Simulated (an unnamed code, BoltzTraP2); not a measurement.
# AcClO: band edges, effective masses and transport

Aim: where do the bands of AcClO have their extrema, how heavy are electrons and holes, and what Seebeck coefficient follows?

Calculated with the unnamed code; DFT LDA, scalar-relativistic, plane waves, PAW.

The database entry behind the starting cell is an old determination (1949), so it need not match the best structure at ambient conditions.

## 1. Starting point

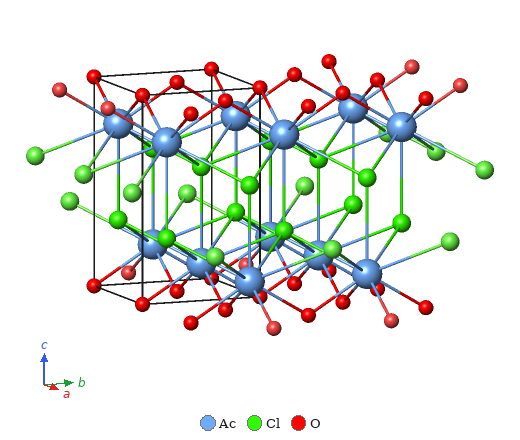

The cell as given, slightly off an axis (actinium blue, chlorine green, oxygen red). 2×2×1 cells are drawn. Some periodic images of atoms are drawn too.

## 2. A first look on a coarse mesh

A cheap first run: it tells metal from semiconductor and sets the mesh and the occupations of what follows.

input.yaml

```yaml
crystal:
  lattice:
    - [4.25, 0.0, 0.0]
    - [0.0, 4.25, 0.0]
    - [0.0, 0.0, 7.08]
  atoms:
    - { symbol: Ac, position: [0.0, 0.5, 0.18] }
    - { symbol: Ac, position: [0.5, 0.0, 0.82] }
    - { symbol: Cl, position: [0.0, 0.5, 0.64] }
    - { symbol: Cl, position: [0.5, 0.0, 0.36] }
    - { symbol: O, position: [0.0, 0.0, 0.0] }
    - { symbol: O, position: [0.5, 0.5, 0.0] }
kpoints:
  mp_grid: { grid: [4, 4, 4] }
hamiltonian:
  xc: lda
scf:
  occupations: { method: gaussian, width: 0.05 }
output:
  forces: true
  stress: true
  eigenvalues: true
```

Started as:

```console
$ dft run input.yaml --threads 4 --pin off --max-ram 9216MiB --backend cpu --events-out ev --progress --plain --runs-dir out
```

Numbers of over 12 decimals in the logs are rounded to 6 here.

Log:

```text
Engine: dft, aarch64-unknown-linux-gnu
Pseudopotentials: kind: paw
Pseudopotential: Ac, paw, valence charge 21, recommended cutoff 590 eV (normal), Ac.paw
Pseudopotential: Cl, paw, valence charge 7, recommended cutoff 420 eV (normal), Cl.paw
Pseudopotential: O, paw, valence charge 6, recommended cutoff 420 eV (normal), O.paw
Functional definition: SPW92
  exchange = slater_x
  correlation = pw_c
Crystal: 6 atoms, lattice volume = 127.883 Å³
Basis set: ecut = 590 eV, 4193 PW (Γ)
Bands: 41, of which v1, the nominal top of the filled ones, is band 34 counted from 1 (33 counted from 0)
Symmetry: 16 space group operations
Space group: P4/nmm (ITA 129), of the structure as read, at distance tolerance 5.0e-5 Å
k-points: 18 of 64
Non-local potential: Ac, projectors of the file, l = 0: 3, l = 1: 3, l = 2: 3, l = 3: 3
Non-local potential: Cl, projectors of the file, l = 0: 2, l = 1: 2, l = 2: 2
Non-local potential: O, projectors of the file, l = 0: 2, l = 1: 2, l = 2: 1
PAW form: soft (Blöchl's): semilocal exchange-correlation on the pseudo side does not see the compensation charge
PAW frozen core: Ac, regenerated for the run's functional, and the local potential with it (the file was generated under x = pbe(κ = 0.804, μ = 0.219515), c = pbe(β = 0.066725))
PAW frozen core: Cl, regenerated for the run's functional, and the local potential with it (the file was generated under x = pbe(κ = 0.804, μ = 0.219515), c = pbe(β = 0.066725))
PAW frozen core: O, regenerated for the run's functional, and the local potential with it (the file was generated under x = pbe(κ = 0.804, μ = 0.219515), c = pbe(β = 0.066725))
PAW one-centre angular grid: Ac, 590 points (default); XC on 64 Gauss nodes
PAW one-centre angular grid: Cl, 110 points (default); XC on 64 Gauss nodes
PAW one-centre angular grid: O, 110 points (default); XC on 64 Gauss nodes
Initial density: superposition of atomic densities (chi_scale 0.1, normalization cell, long waves kept (reshape's long-wave potential 0.03 eV rms))
Initial wavefunctions: pseudopotential atomic-orbital guess
Functional: x = slater, c = lda
SCF iter   1: F=—  HF=-34570.640981 eV  |F-HF|=—  |Δ(HF+E_count)|=         —  Δρ=7.04e-2  dr2=1.59e1  ethr=3.10e-3  ⟨swp⟩=16.9  Hψ=4829  notcnv=0  defer=1
preconditioner: auto → Resta (q_TF=auto, 2.456 Å⁻¹)  ε∞=4.3  [insulator: Δε(μ)=2.464 eV  Ē_g=12.035 eV  σ=0.050 eV  W_gap=1.00  n_scr=36 (ndim 8)  ℏωp=21.8 eV  f_vac=0.000  D(μ)=0.00/eV (n_scr^D=0)  ε∞_Penn≈4.3]
SCF iter   2: F=—  HF=-34566.446893 eV  |F-HF|=—  |Δ(HF+E_count)|=    4.19e0  Δρ=2.55e-2  dr2=2.46e0  ethr=3.10e-3  ⟨swp⟩=6.2  Hψ=1849  notcnv=0  defer=44
SCF iter   3: F=—  HF=-34565.564348 eV  |F-HF|=—  |Δ(HF+E_count)|=   8.83e-1  Δρ=1.39e-2  dr2=3.98e-1  ethr=3.10e-3  ⟨swp⟩=5.0  Hψ=1491  notcnv=0  defer=44
SCF iter   4: F=—  HF=-34565.422690 eV  |F-HF|=—  |Δ(HF+E_count)|=   1.42e-1  Δρ=8.91e-3  dr2=1.14e-1  ethr=5.85e-4  ⟨swp⟩=5.3  Hψ=1472  notcnv=0  defer=44
SCF iter   5: F=—  HF=-34565.396311 eV  |F-HF|=—  |Δ(HF+E_count)|=   2.64e-2  Δρ=2.53e-3  dr2=6.78e-3  ethr=1.68e-4  ⟨swp⟩=4.4  Hψ=1397  notcnv=0  defer=45
SCF iter   6: F=—  HF=-34565.396009 eV  |F-HF|=—  |Δ(HF+E_count)|=   3.01e-4  Δρ=3.96e-4  dr2=2.40e-4  ethr=9.98e-6  ⟨swp⟩=2.7  Hψ=1257  notcnv=0  defer=26
automatic band count: iteration 6 solves 40 bands in place of 41: the levels show a gap, and the empty bands left out lie too high to hold charge; the band table lists the bands solved (type scf.n_extra_bands for more)
SCF iter   7: F=—  HF=-34565.396046 eV  |F-HF|=—  |Δ(HF+E_count)|=   3.64e-5  Δρ=8.17e-5  dr2=8.90e-6  ethr=3.53e-7  ⟨swp⟩=2.3  Hψ=956  notcnv=0  defer=26
SCF iter   8: F=—  HF=-34565.396096 eV  |F-HF|=—  |Δ(HF+E_count)|=   5.01e-5  Δρ=3.06e-5  dr2=1.01e-6  ethr=1.31e-8  ⟨swp⟩=2.2  Hψ=1209  notcnv=0  defer=25
SCF iter   9: F=-34565.396096 eV  HF=-34565.396096 eV  |F-HF|=6.34e-9  |Δ(HF+E_count)|=   3.69e-8  Δρ=4.92e-6  dr2=2.24e-8  ethr=1.47e-10  ⟨swp⟩=16.7  Hψ=5445  notcnv=0
SCF 1 converged in 9 iterations: F = -34565.396096 eV  dr2 = 2.24e-8
  greatest PAW one-centre occupation: 0.994 electrons in one spin orbital (limit 2), on the Ac atom at site 1 (counted from 0), in its partial waves of l = 2
SCF converged after 9 iterations
Free energy (F): -34565.396096 eV
Harris-Foulkes:  -34565.396096 eV  (|F-HF|=6.34e-9)
Internal energy: -34565.396096 eV  (E = F + TS)
E sigma→0 (E₀):  -34565.396096 eV
Fermi energy:    10.944765 eV
--- Per-component energies (eV) ---
  E_band       = -1234.741708
  E_kinetic    = 1469.148200
  E_local      = -8484.465386  (includes V_loc(G=0)·N_el)
  E_nonlocal   = 1437.761300
  E_hartree    = 3088.207357
  E_xc         = -1587.194714
  E_vxc        = -884.681876  (∫ρ·V_xc dr)
  E_paw        = -24139.176970  (= ΣΔE_a)
  E_vpaw       = -948.918972  (= ΣTr[D̂ρ^β])
  E_aug_tail   = 0.001932  (compensation charges beyond the density's cutoff)
  E_ewald      = -6350.971835
  E_core_change = 1.294021  (= ΣΔE_core)
  E_smearing   = -0.000000  (= −TS)
  E_closure    = 0.000000  (closes the sum)
  Σ components = -34565.396096   (vs F -34565.396096, Δ=0.00e0)
--- Forces (eV/Å), atoms counted from 1 ---
  atom   1  Ac     0.00000000     0.00000000    -0.54467113
  atom   2  Ac     0.00000000     0.00000000     0.54467113
  atom   3  Cl     0.00000000     0.00000000    -0.21670830
  atom   4  Cl     0.00000000     0.00000000     0.21670830
  atom   5  O      0.00000000     0.00000000     0.00000000
  atom   6  O      0.00000000     0.00000000     0.00000000
  max |Σ_I F_I| component: 0.00e0 eV/Å
--- Stress (GPa, compression-positive) ---
       -4.887542       0.000000       0.000000
        0.000000      -4.887542       0.000000
        0.000000       0.000000      -4.328162
  P = ⅓ Tr σ = -4.7011 GPa (-47.011 kbar)
--- Band table (eV; the first three rows and the last of 18) ---
  k-point 0: bands = [... 30 lower, 7.7355, 8.4698, 8.8913, 8.8913, 12.9757, 13.5646, 14.4562, 14.8428, ... 2 higher]
  k-point 1: bands = [... 30 lower, 7.7500, 8.2198, 8.8571, 8.8571, 13.2189, 13.9483, 14.6349, 14.9012, ... 2 higher]
  k-point 2: bands = [... 30 lower, 7.7841, 7.9215, 8.8156, 8.8156, 13.8123, 13.9168, 14.5617, 14.9771, ... 2 higher]
  k-point 17: bands = [... 30 lower, 8.3691, 8.3691, 8.6963, 8.6963, 15.3920, 15.3920, 15.5559, 15.5559, ... 2 higher]
```

The job ended after 2.9 s (4 threads of Arm Neoverse V2, shared host; peak memory 0.81 GiB; 11 s of CPU time).

The column dr2 measures how far the density is from self-consistency, as an energy; F and HF (Harris–Foulkes) agree once it is small.

A gap read on the k-mesh alone can miss the band edges.

Numbers from this step:

- free energy: -34565.3961 eV
- pressure: -4.701 GPa
- energy per atom: -5760.8993 eV
- volume per atom: 21.31 Å³/atom
- VBM k: 0.25, 0.25, 0
- CBM k: 0, 0, 0
- gap on the ground-state mesh: 4.063 eV
- direct gap on the ground-state mesh: 4.084 eV

Force by atom:

```
atom  x (eV/Å)  y (eV/Å)  z (eV/Å)   size
 Ac1     0.000     0.000    -0.545  0.545
 Ac2     0.000     0.000     0.545  0.545
 Cl3     0.000     0.000    -0.217  0.217
 Cl4     0.000     0.000     0.217  0.217
  O5     0.000     0.000     0.000  0.000
  O6     0.000     0.000     0.000  0.000
```

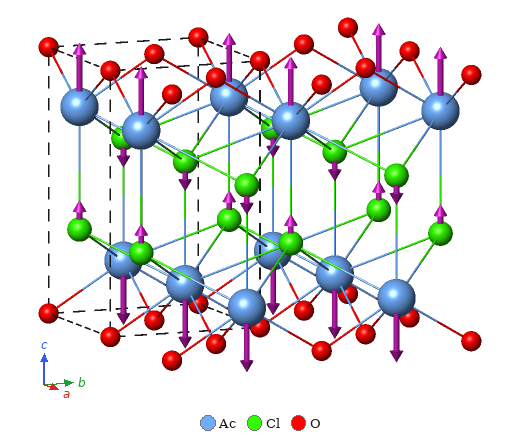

Force as arrows, the longest 0.545 eV/Å. 2×2×1 cells are drawn. Some periodic images of atoms are drawn too.

The cell starts stretched (-4.7 GPa), and the mesh shows a gap of 4.06 eV.

## 3. The cell as tabulated

The cell keeps its given size, so that the results do not carry the functional's error in volume. The ions relax in it.

input.yaml, the sections that differ from step 2:

```yaml
kpoints:
  mp_grid: { grid: [6, 6, 4] }
scf:
  occupations: { method: gaussian, width: 0.02 }
output:
  forces: true
  stress: true
  eigenvalues: true
  populations: true
  write_density: true
  write_potential: true
  elf: true
  volumetric_format: npy
relax:
  adjacent_minimum: "off"
  f_tol: 0.001
  max_steps: 60
# crystal, hamiltonian: as in step 2
```

Log:

```text
Warning: output.stress: scf.convergence.dr2_threshold = 1e-9 eV (the default of a walk held to its f_tol) is looser than the 6e-10 eV advised for a printed stress (1e-10 eV for each atom of the cell: 6). What an SCF threshold leaves in a stress goes as its square root, and in the free energy as the threshold itself, and one threshold admits the most on a small cell: [figures from the program's tests cut] Every solve  [...]
Ac: projections on atomic orbitals take those of the free atom [Xe 4f14] 5d10 5f0 6s2 6p6 6d1 7s2, of charge +0.00 (hamiltonian.pseudopotentials.projection_atoms); the dataset's partial waves leave at most 8.6e-6 of an orbital's norm unspanned inside its sphere
[...]
Crystal: 6 atoms, lattice volume = 127.883 Å³
Basis set: ecut = 590 eV, 4193 PW (Γ)
Bands: 41, of which v1, the nominal top of the filled ones, is band 34 counted from 1 (33 counted from 0)
Symmetry: 16 space group operations
[...]
k-points: 30 of 144
[...]
SCF iter   1: F=—  HF=-34570.639095 eV  |F-HF|=—  |Δ(HF+E_count)|=         —  Δρ=7.02e-2  dr2=1.58e1  ethr=3.10e-3  ⟨swp⟩=16.8  Hψ=8235  notcnv=0
[...]
SCF iter   9: F=-34565.396503 eV  HF=-34565.396503 eV  |F-HF|=5.83e-9  |Δ(HF+E_count)|=   3.14e-8  Δρ=5.03e-6  dr2=2.29e-8  ethr=1.47e-10  ⟨swp⟩=23.3  Hψ=13429  notcnv=0
SCF 1 converged in 9 iterations: F = -34565.396503 eV  dr2 = 2.29e-8
[...]
relax step   1: F+E_penalty+E_count = -34565.39650274 eV  Δ(F+E_penalty+E_count) = +0.000e0 eV  max|allowed force component| = 5.443e-1 eV/Å  Δτ_max = 0.0000 Å  (9 SCF iters, dr2 threshold 1.00e-7 eV, accepted)
[...]
iter 1 solved again at ethr=6.14e-4 eV; its pass at ethr=3.10e-3 eV (dr2=4.17e-1 eV) is discarded
[...]
SCF iter   6: F=-34565.267993 eV  HF=-34565.267993 eV  |F-HF|=1.72e-7  |Δ(HF+E_count)|=   2.08e-6  Δρ=2.66e-5  dr2=1.12e-6  ethr=2.72e-8  ⟨swp⟩=21.2  Hψ=13437  notcnv=0
SCF 2 converged in 6 iterations: F = -34565.267993 eV  dr2 = 1.12e-6
relax step   2: F+E_penalty+E_count = -34565.26799319 eV  Δ(F+E_penalty+E_count) = +1.285e-1 eV  max|allowed force component| = 1.649e0 eV/Å  Δτ_max = 0.1169 Å  (6 SCF iters, dr2 threshold 1.85e-5 eV, rejected (line search))
SCF iter   1: F=—  HF=-34565.476797 eV  |F-HF|=—  |Δ(HF+E_count)|=         —  Δρ=1.16e-2  dr2=2.47e-1  ethr=2.93e-3  ⟨swp⟩=5.5  Hψ=3298  notcnv=0  defer=68
[...]
SCF iter   7: F=-34565.421040 eV  HF=-34565.421040 eV  |F-HF|=9.39e-9  |Δ(HF+E_count)|=   2.21e-9  Δρ=6.69e-6  dr2=5.23e-8  ethr=1.47e-10  ⟨swp⟩=19.5  Hψ=10950  notcnv=0
SCF 3 converged in 7 iterations: F = -34565.421040 eV  dr2 = 5.23e-8
relax step   3: F+E_penalty+E_count = -34565.42103960 eV  Δ(F+E_penalty+E_count) = -2.454e-2 eV  max|allowed force component| = 5.755e-2 eV/Å  Δτ_max = 0.0340 Å  (7 SCF iters, dr2 threshold 1.00e-7 eV, accepted)
[...]
relax step   4: F+E_penalty+E_count = -34565.42181274 eV  Δ(F+E_penalty+E_count) = -7.731e-4 eV  max|allowed force component| = 2.660e-2 eV/Å  Δτ_max = 0.0077 Å  (4 SCF iters, dr2 threshold 2.07e-7 eV, accepted)
[...]
relax step   5: F+E_penalty+E_count = -34565.42206241 eV  Δ(F+E_penalty+E_count) = -2.497e-4 eV  max|allowed force component| = 7.102e-4 eV/Å  Δτ_max = 0.0075 Å  (5 SCF iters, dr2 threshold 4.42e-8 eV, accepted)
[...]
SCF iter   3: F=-34565.422062 eV  HF=-34565.422062 eV  |F-HF|=3.13e-10  |Δ(HF+E_count)|=  4.00e-10  Δρ=6.33e-7  dr2=4.55e-10  ethr=1.47e-12  ⟨swp⟩=6.0  Hψ=7680  notcnv=0
SCF 6 converged in 3 iterations: F = -34565.422062 eV  dr2 = 4.55e-10
relax step   6: F+E_penalty+E_count = -34565.42206241 eV  Δ(F+E_penalty+E_count) = -1.572e-9 eV  max|allowed force component| = 7.117e-4 eV/Å  Δτ_max = 0.0000 Å  (3 SCF iters, accepted)
SCF converged after 3 iterations
Free energy (F): -34565.422062 eV
[...]
Internal energy: -34565.422062 eV  (E = F + TS)
E sigma→0 (E₀):  -34565.422062 eV
Fermi energy:    10.923936 eV
[...]
--- Forces (eV/Å), atoms counted from 1 ---
  atom   1  Ac     0.00000000     0.00000000     0.00027014
  atom   2  Ac     0.00000000     0.00000000    -0.00027014
  atom   3  Cl     0.00000000     0.00000000    -0.00071169
  atom   4  Cl     0.00000000     0.00000000     0.00071169
  atom   5  O      0.00000000     0.00000000    -0.00000000
  atom   6  O      0.00000000     0.00000000    -0.00000000
  max |Σ_I F_I| component: 1.39e-16 eV/Å
--- Stress (GPa, compression-positive) ---
       -4.178396       0.000000       0.000000
        0.000000      -4.178396       0.000000
        0.000000       0.000000      -3.559176
  P = ⅓ Tr σ = -3.9720 GPa (-39.720 kbar)
--- Band table (eV; the first three rows and the last of 30) ---
  k-point 0: bands = [... 30 lower, 7.6825, 8.3501, 8.7590, 8.7590, 13.0887, 13.5655, 14.4383, 14.7782, ... 3 higher]
  k-point 1: bands = [... 30 lower, 7.7660, 8.1134, 8.7043, 8.7043, 13.3296, 13.9495, 14.7386, 14.8255, ... 3 higher]
  k-point 2: bands = [... 30 lower, 7.8690, 7.8690, 8.6339, 8.6339, 13.9239, 14.0170, 14.6263, 14.8823, ... 3 higher]
  k-point 29: bands = [... 30 lower, 8.2666, 8.2666, 8.5853, 8.5853, 15.2668, 15.2668, 15.4165, 15.4165, ... 3 higher]
--- Relaxed structure (6 steps of the walk, 5 accepted, 0 SCFs on fresh bases) ---
  F+E_penalty+E_count = -34565.42206241 eV   max|allowed force component| = 7.117e-4 eV/Å
  atoms:
    - { symbol: Ac, position: [0, 0.5, 0.176165] }
    - { symbol: Ac, position: [0.5, 0, 0.823835] }
    - { symbol: Cl, position: [0, 0.5, 0.633051] }
    - { symbol: Cl, position: [0.5, 0, 0.366949] }
    - { symbol: O, position: [0, 0, -1.6334496007314567e-19] }
    - { symbol: O, position: [0.5, 0.5, -1.6334496007314567e-19] }
--- Löwdin populations: 6 sites ---
  site symbol       q [e]
     0     Ac     20.4408
     1     Ac     20.4408
     2     Cl      7.1274
     3     Cl      7.1274
     4      O      6.3906
     5      O      6.3906
  spilling = 0.001214 (of n_electrons = 68.000000)
```

The job ended after 23 s (4 threads; peak memory 0.9 GiB; 88 s of CPU time).

The steps of the relaxation:

```
step  energy less that of the first step (eV)  largest force component (eV/Å)
   1                                   0.0000                          0.5443
   2                                   0.1285                          1.6487
   3                                  -0.0245                          0.0576
   4                                  -0.0253                          0.0266
   5                                  -0.0256                          0.0007
   6                                  -0.0256                          0.0007
```

Relaxation step 2 was tried and not accepted.

Forces are held to the 16 operations that the run works with; a distortion that breaks them can't arise in this run.

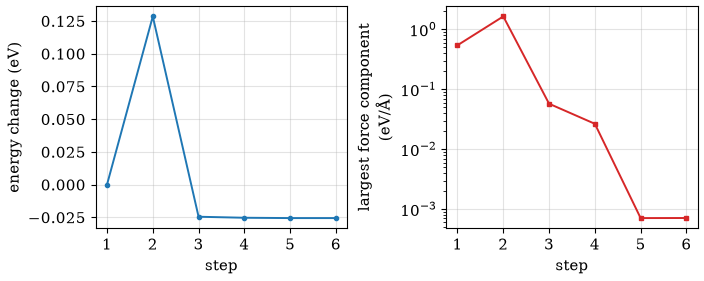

Energy and largest force along the relaxation.

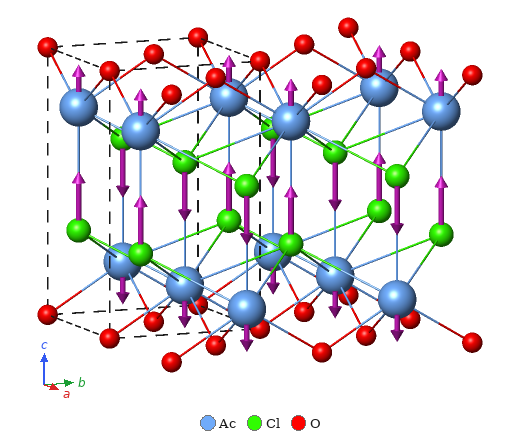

Displacements in the relaxation, exaggerated; the longest in the cell stands for 0.05 Å. 2×2×1 cells are drawn. Some periodic images of atoms are drawn too.

The atoms that moved most (Å):

```
atom     dx     dy      dz  length
 Cl4  0.000  0.000   0.049   0.049
 Cl3  0.000  0.000  -0.049   0.049
 Ac1  0.000  0.000  -0.027   0.027
 Ac2  0.000  0.000   0.027   0.027
```

The relaxed structure:

```xyz
6
Lattice="4.2500 0.0000 0.0000 0.0000 4.2500 0.0000 0.0000 0.0000 7.0800" Properties=species:S:1:pos:R:3 pbc="T T T"
Ac    0.0000    2.1250    1.2472
Ac    2.1250    0.0000    5.8328
Cl    0.0000    2.1250    4.4820
Cl    2.1250    0.0000    2.5980
O     0.0000    0.0000    0.0000
O     2.1250    2.1250    0.0000
```

Numbers from this step:

```yaml
free_energy: -34565.4221 eV
pressure: -3.972 GPa
energy_per_atom: -5760.9037 eV
vbm_k: 0.1667, 0.1667, 0
gap_on_the_ground_state_mesh: 4.330 eV
direct_gap_on_the_ground_state_mesh: 4.330 eV
```

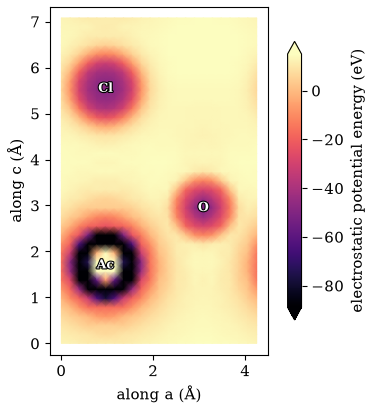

Electrostatic potential energy in the ac plane at fractional y = 0.000, with atoms of Ac and Cl and O within 0.2 Å of it. With pseudopotentials it is smooth inside the atoms' cores, unlike the true potential. The map starts off the cell's origin, so that atoms lie inside it.

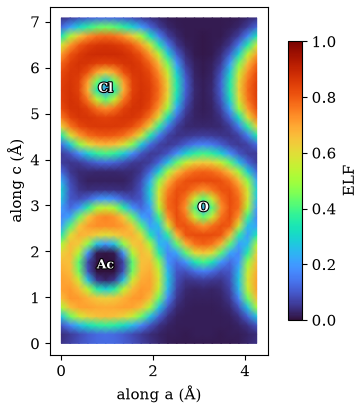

ELF in the ac plane at fractional y = 0.000, with atoms of Ac and Cl and O within 0.2 Å of it. It is the smooth field of the valence electrons, not physical close to the nuclei. The map starts off the cell's origin, so that atoms lie inside it.

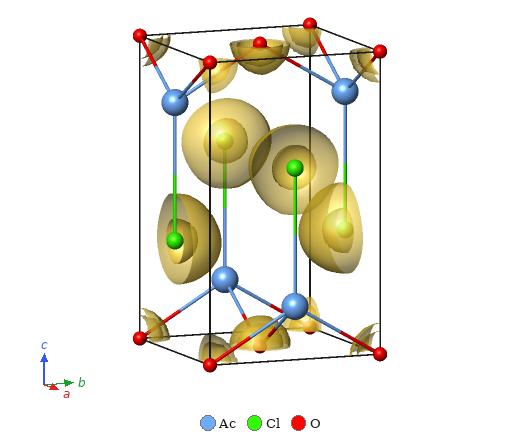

Surface of ELF = 0.81.

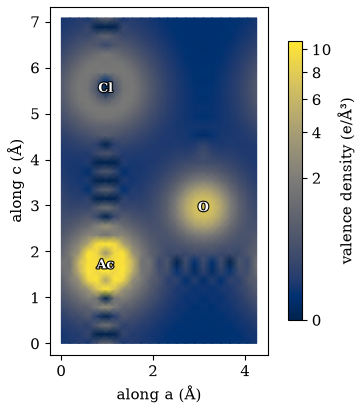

Valence density in the ac plane at fractional y = 0.000, with atoms of Ac and Cl and O within 0.2 Å of it. It is the smooth field of the valence electrons, not physical close to the nuclei. The map starts off the cell's origin, so that atoms lie inside it. The colour scale is stretched toward low values.

(Continued in part 2 of 4.)

[Launcher and loader lines and one remark on files are left out of these logs.]

[Logs are printed without paths, hosts, clocks, repeated set-up lines and the standing remarks that a program may print on its own settings, such as how far it seeks lower states.]

[Hosts, paths, dates, database ids (printed as entryN), source tags and the programs' standing remarks are cut or masked in the printed files.]
